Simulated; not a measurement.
# Ag on the Sr site in SrO: how the atoms around it move

Ag on the Sr site in SrO, a crystal with space group Fm3̄m: charge state −1, in a supercell of 54 atoms. The atoms were relaxed with r²SCAN.

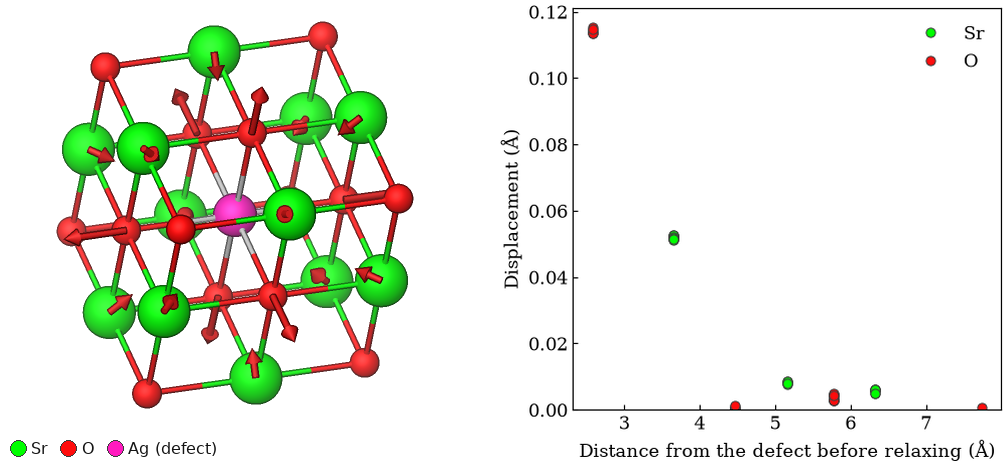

Left: the surroundings of the defect before relaxing, with arrows 13 times as long as the displacements. Right: how far each other atom moves.

The nearest neighbours of the Ag atom are six O. Their distance from it grows from 2.58 to 2.69 Å on average. The largest displacement of another atom is 0.12 Å; beyond 5.5 Å, half the shortest distance between a defect and its periodic image, no atom moves by more than 0.01 Å.

Run time: 2.4 min on 4 threads of Arm Neoverse V1, shared host (relaxation of atoms, r2SCAN, Sr26AgO27, 54 atoms, charge -1, k-mesh 1×1×1, cutoff 500 eV).
